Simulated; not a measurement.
## Single-point calculation, with input and output: LaCuSeO

- system: LaCuSeO (P4/nmm, 8 atoms in the cell)
- method: DFT, PBE, plane waves, PAW, no spin polarisation

The structure derives from an entry of the Crystallography Open Database. The geometry comes from this level: r2SCAN. Figures and captions count atoms from 1; the log counts them from 0 in places.

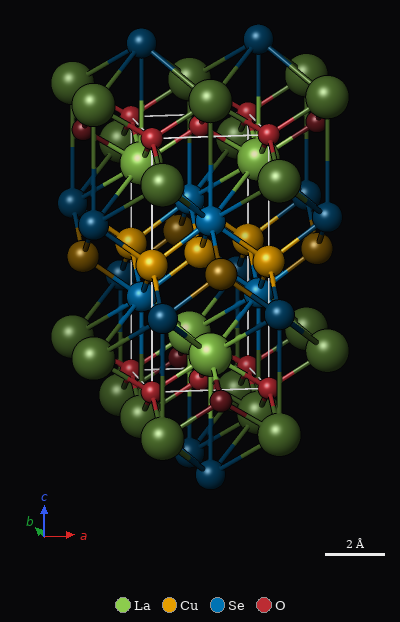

Fig. 1: The structure as given in the input (ball-and-stick view of the cell of the calculation, seen slightly off an axis; neighbours outside the cell are drawn fainter).

### Input file
```yaml
crystal:
  lattice:
    - [4.0570848146, 0.0, 0.0]
    - [0.0, 4.0570848146, 0.0]
    - [0.0, 0.0, 8.8167512296]
  atoms:
    - { symbol: La, position: [0.5, 0.0, 0.1403323582] }
    - { symbol: La, position: [0.0, 0.5, 0.8596676418] }
    - { symbol: Cu, position: [0.5, 0.5, 0.5] }
    - { symbol: Cu, position: [0.0, 0.0, 0.5] }
    - { symbol: Se, position: [0.5, 0.0, 0.6669120303] }
    - { symbol: Se, position: [0.0, 0.5, 0.3330879697] }
    - { symbol: O, position: [0.5, 0.5, 0.0] }
    - { symbol: O, position: [0.0, 0.0, 0.0] }
kpoints:
  mp_grid: { grid: [6, 6, 4] }
  band_path:
    path:
      - [0.0, 0.0, 0.0]
      - [0.0, 0.5, 0.0]
      - [0.5, 0.5, 0.0]
      - [0.0, 0.0, 0.5]
      - [0.0, 0.5, 0.5]
      - [0.5, 0.5, 0.5]
    npoints: 1
hamiltonian:
  xc: pbe
scf:
  occupations: { method: fixed }
  n_extra_bands: 6
output:
  forces: true
  stress: true
  eigenvalues: true
```

Run on 2 threads of Arm Neoverse V2, 24 GiB of memory available, shared host.

Command:
```bash
dft run input.yaml --threads 2 --pin off --max-ram 3686MiB --backend cpu --events-out ev --progress --plain --runs-dir out
```

### Log
```
scf.n_extra_bands = 6 over 52 filled bands (N_el = 104.0): the run solves 58 bands
Engine: dft, aarch64-unknown-linux-gnu
Pseudopotentials: kind: paw
Pseudopotential: La, paw, valence charge 11, recommended cutoff 420 eV (normal), La.paw
Pseudopotential: Cu, paw, valence charge 19, recommended cutoff 420 eV (normal), Cu.paw
Pseudopotential: Se, paw, valence charge 16, recommended cutoff 420 eV (normal), Se.paw
Pseudopotential: O, paw, valence charge 6, recommended cutoff 420 eV (normal), O.paw
Functional definition: PBE
  parameter kappa = 0.804
  parameter beta = 0.06672455060314922
  exchange = pbe_x(kappa = kappa, mu = beta*pi^2/3)
  correlation = pbe_c(beta = beta)
Crystal: 8 atoms, lattice volume = 145.123 Å³
Basis set: ecut = 420 eV, 2837 PW (Γ), exchange–correlation on 60×60×120 points (8 copies of the dense FFT grid, shifted against one another)
Bands: 58, of which v1, the nominal top of the filled ones, is band 52 counted from 1 (51 counted from 0)
Symmetry: 16 space group operations
Space group: P4/nmm (ITA 129), of the structure as read, at distance tolerance 5.3e-5 Å
k-points: 30 of 144
Non-local potential: La, projectors of the file, l = 0: 3, l = 1: 2, l = 2: 2, l = 3: 3
Non-local potential: Cu, projectors of the file, l = 0: 3, l = 1: 2, l = 2: 3, l = 3: 1
Non-local potential: Se, projectors of the file, l = 0: 2, l = 1: 2, l = 2: 3, l = 3: 1
Non-local potential: O, projectors of the file, l = 0: 2, l = 1: 2, l = 2: 1
PAW form: soft (Blöchl's): semilocal exchange-correlation on the pseudo side does not see the compensation charge
PAW one-centre angular grid: La, 590 points (default); XC on 64 Gauss nodes
PAW one-centre angular grid: Cu, 590 points (default); XC on 64 Gauss nodes
PAW one-centre angular grid: Se, 590 points (default); XC on 64 Gauss nodes
PAW one-centre angular grid: O, 110 points (default); XC on 64 Gauss nodes
Initial density: superposition of atomic densities (neutral atoms: chi_scale 0, normalization atom), corrected by the library's trained network
Initial wavefunctions: pseudopotential atomic-orbital guess
Functional: x = pbe(κ = 0.804, μ = 0.2195149727645171), c = pbe(β = 0.06672455060314922)
SCF iter   1: F=—  HF=-37834.654163 eV  |F-HF|=—  |Δ(HF+E_count)|=         —  Δρ=2.17e-3  dr2=4.77e-3  ethr=1.77e-3  ⟨swp⟩=6.0  Hψ=5828  notcnv=0  defer=98
preconditioner: auto → Resta (q_TF=auto, 2.581 Å⁻¹)  ε∞=7.9  [insulator: Δε(μ)=1.498 eV  Ē_g=9.407 eV  n_scr=38 (ndim 8)  ℏωp=24.7 eV  f_vac=0.001  ε∞_Penn≈7.9]
SCF iter   2: F=—  HF=-37834.655583 eV  |F-HF|=—  |Δ(HF+E_count)|=   1.42e-3  Δρ=1.53e-3  dr2=2.00e-3  ethr=4.59e-6  ⟨swp⟩=3.1  Hψ=4809  notcnv=0  defer=120
SCF iter   3: F=—  HF=-37834.656201 eV  |F-HF|=—  |Δ(HF+E_count)|=   6.19e-4  Δρ=1.27e-3  dr2=1.78e-3  ethr=1.92e-6  ⟨swp⟩=2.5  Hψ=3322  notcnv=0  defer=120
SCF iter   4: F=—  HF=-37834.656060 eV  |F-HF|=—  |Δ(HF+E_count)|=   1.41e-4  Δρ=2.11e-4  dr2=6.43e-5  ethr=1.71e-6  ⟨swp⟩=2.0  Hψ=2403  notcnv=0  defer=119
SCF iter   5: F=—  HF=-37834.655955 eV  |F-HF|=—  |Δ(HF+E_count)|=   1.05e-4  Δρ=1.10e-4  dr2=2.08e-5  ethr=6.19e-8  ⟨swp⟩=2.2  Hψ=2734  notcnv=0  defer=90
SCF iter   6: F=—  HF=-37834.655961 eV  |F-HF|=—  |Δ(HF+E_count)|=   6.19e-6  Δρ=5.32e-5  dr2=4.97e-6  ethr=2.00e-8  ⟨swp⟩=2.0  Hψ=2802  notcnv=0  defer=100
SCF iter   7: F=—  HF=-37834.655961 eV  |F-HF|=—  |Δ(HF+E_count)|=   3.89e-7  Δρ=2.74e-5  dr2=8.75e-7  ethr=4.78e-9  ⟨swp⟩=2.0  Hψ=2816  notcnv=0  defer=97
SCF iter   8: F=-37834.655961 eV  HF=-37834.655961 eV  |F-HF|=5.38e-8  |Δ(HF+E_count)|=   1.20e-7  Δρ=5.40e-6  dr2=5.21e-8  ethr=9.62e-11  ⟨swp⟩=12.5  Hψ=9657  notcnv=0
SCF 1 converged in 8 iterations: F = -37834.655961 eV  dr2 = 5.21e-8
  greatest PAW one-centre occupation: 1.000 electrons in one spin orbital (limit 2), on the Cu atom at site 3 (counted from 0), in its partial waves of l = 0
```

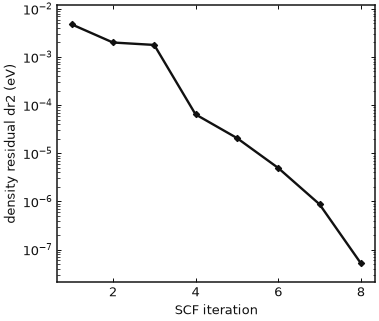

Fig. 2: Convergence of the self-consistent field: density residual dr2 against the SCF iteration. The residual falls at every step.

```
NSCF: frozen V_eff on 6 k-points
SCF converged after 8 iterations
Free energy (F): -37834.655961 eV
Harris-Foulkes:  -37834.655961 eV  (|F-HF|=5.38e-8)
Internal energy: -37834.655961 eV  (E = F + TS)
E sigma→0 (E₀):  -37834.655961 eV
Fermi energy:    12.069466 eV
--- Per-component energies (eV) ---
  E_band       = -1546.467223
  E_kinetic    = 1577.136302
  E_local      = -19434.206557  (includes V_loc(G=0)·N_el)
  E_nonlocal   = -102.160589
  E_hartree    = 9012.393445
  E_xc         = -815.102632
  E_vxc        = -912.825642  (∫ρ·V_xc dr)
  E_paw        = -18316.964935  (= ΣΔE_a)
  E_vpaw       = -699.194865  (= ΣTr[D̂ρ^β])
  E_aug_tail   = 0.004142  (compensation charges beyond the density's cutoff)
  E_ewald      = -9755.755137
  E_smearing   = -0.000000  (= −TS)
  E_closure    = -0.000000  (closes the sum)
  Σ components = -37834.655961   (vs F -37834.655961, Δ=0.00e0)
--- Forces (eV/Å), atoms counted from 1 ---
  atom   1  La     0.00000000     0.00000000     0.09313233
  atom   2  La     0.00000000     0.00000000    -0.09313233
  atom   3  Cu     0.00000000     0.00000000     0.00000000
  atom   4  Cu     0.00000000     0.00000000     0.00000000
  atom   5  Se     0.00000000     0.00000000     0.16977637
  atom   6  Se     0.00000000     0.00000000    -0.16977637
  atom   7  O      0.00000000     0.00000000     0.00000000
  atom   8  O      0.00000000     0.00000000    -0.00000000
  max |Σ_I F_I| component: 2.78e-17 eV/Å
--- Stress (GPa, compression-positive) ---
        1.404843       0.000000       0.000000
        0.000000       1.404843       0.000000
        0.000000       0.000000       1.138331
  P = ⅓ Tr σ = 1.3160 GPa (13.160 kbar)
--- Band table (eV; the first three rows and the last of 30) ---
  k-point 0: bands = ["-99.8336", "-99.8319", "-57.2429", "-57.2405", "-57.2370", "-57.2370", "-57.2240", "-57.2240", "-35.6415", "-35.6415", "-35.6414", "-35.6414", "-35.6401", "-35.6400", "-35.6387", "-35.6387", "-35.6373", "-35.6373", "-19.9792", "-19.7720", "-7.0933", "-5.7501", "-3.8302", "-3.8302", "-3.5699", "-3.3706", "-3.3706", "-2.5096", "-1.2432", "-0.9385", "6.7285", "6.9596", "7.6289", "7.7845", "7.7845", "8.0756", "8.0756", "8.4427", "8.7617", "8.7617", "9.1663", "9.3063", "9.3063", "9.9093", "9.9932", "10.3308", "10.5151", "10.5151", "10.6876", "11.5355", "12.0695", "12.0695", "13.5728", "13.6263", "14.1163", "14.1706", "14.7824", "14.9576"]
  k-point 1: bands = ["-99.8336", "-99.8319", "-57.2428", "-57.2405", "-57.2370", "-57.2370", "-57.2240", "-57.2240", "-35.6415", "-35.6415", "-35.6414", "-35.6414", "-35.6401", "-35.6400", "-35.6387", "-35.6387", "-35.6373", "-35.6373", "-19.9792", "-19.7720", "-7.0927", "-5.7501", "-3.8302", "-3.8302", "-3.5976", "-3.3707", "-3.3707", "-2.4279", "-1.3806", "-0.8542", "6.3816", "7.4471", "7.6237", "7.7442", "7.7442", "8.1817", "8.1817", "8.3565", "8.6400", "8.6400", "9.1664", "9.3670", "9.3670", "9.9283", "10.0303", "10.3307", "10.5368", "10.5368", "10.6876", "11.2943", "12.0174", "12.0174", "13.6014", "13.9055", "14.0967", "14.1608", "14.7820", "14.9981"]
  k-point 2: bands = ["-99.8336", "-99.8319", "-57.2428", "-57.2405", "-57.2370", "-57.2370", "-57.2240", "-57.2240", "-35.6415", "-35.6415", "-35.6414", "-35.6414", "-35.6401", "-35.6400", "-35.6387", "-35.6387", "-35.6373", "-35.6373", "-19.9792", "-19.7720", "-7.0921", "-5.7501", "-3.8301", "-3.8301", "-3.6231", "-3.3707", "-3.3707", "-2.3366", "-1.5012", "-0.7985", "6.2198", "7.6188", "7.7149", "7.7149", "7.8592", "8.1632", "8.3639", "8.3639", "8.4433", "8.4433", "9.1664", "9.4152", "9.4152", "9.9474", "10.0811", "10.3305", "10.5607", "10.5607", "10.6876", "11.0660", "11.9643", "11.9643", "13.6417", "14.0098", "14.1865", "14.1881", "14.7816", "15.0343"]
  k-point 29: bands = ["-99.8328", "-99.8328", "-57.2417", "-57.2417", "-57.2382", "-57.2382", "-57.2230", "-57.2230", "-35.6417", "-35.6417", "-35.6414", "-35.6414", "-35.6397", "-35.6397", "-35.6388", "-35.6388", "-35.6371", "-35.6371", "-19.7795", "-19.7795", "-7.4408", "-7.4408", "-3.7936", "-3.7936", "-3.7632", "-3.7632", "-1.7236", "-1.7236", "-0.9418", "-0.9418", "6.4447", "6.4447", "7.3860", "7.3860", "8.1067", "8.1067", "8.9692", "8.9692", "9.0553", "9.0553", "9.3192", "9.3192", "9.4935", "9.4935", "9.7020", "9.7020", "10.1323", "10.1323", "10.1367", "10.1367", "10.8234", "10.8234", "14.5466", "14.5466", "14.7933", "14.7933", "14.9416", "14.9416"]
```

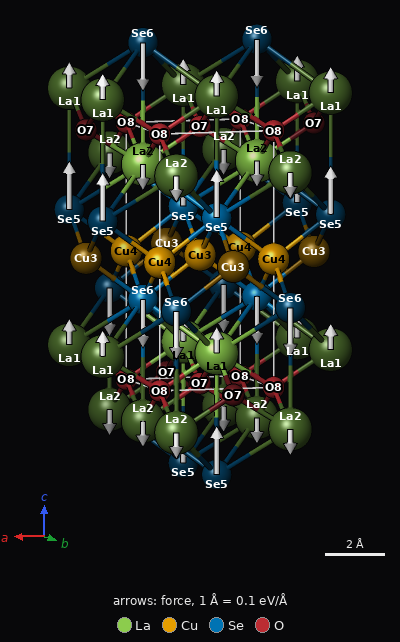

Fig. 3: Forces on the atoms as white arrows (ball-and-stick view of the cell of the calculation, seen at an oblique angle; neighbours outside the cell are drawn fainter; atoms are numbered from 1 in the order of the input). The largest act on Se5, Se6 (0.17 eV/Å); La1, La2 (0.09 eV/Å). The geometry is not a stationary point of this energy.

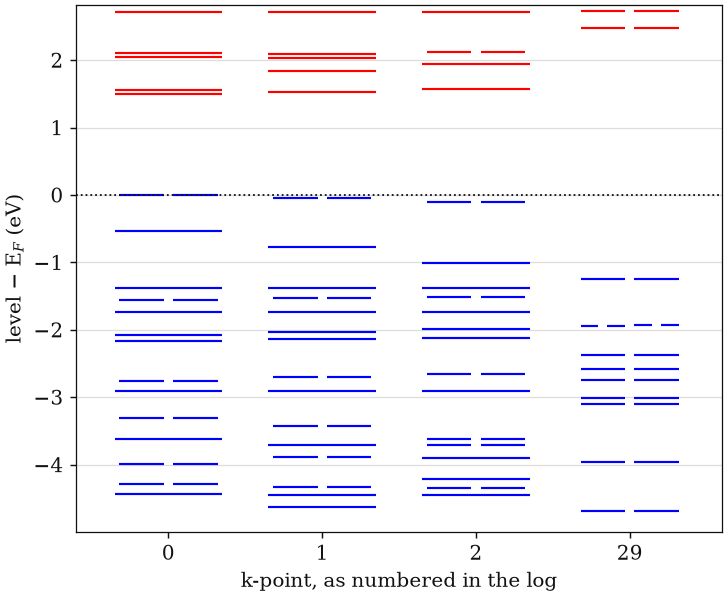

Fig. 4: Kohn–Sham levels near the Fermi level (dotted) at the few k-points that the log prints; levels within 0.02 eV of each other stand side by side. Among these points the highest filled and lowest empty levels are 1.50 eV apart, which is the gap on the mesh.

### Key numbers

- outcome: converged
- space group (tolerance 0.01 Å): P4/nmm (129)
- electrons treated: 104
- free energy: −37834.6560 eV
- Fermi energy: 12.069 eV
- gap on the k-point mesh: 1.50 eV
- pressure: 1.32 GPa
- largest force (length of the vector): 0.170 eV/Å
- wall time: 12 s (CPU time 25 s)
- peak memory: 0.57 GiB
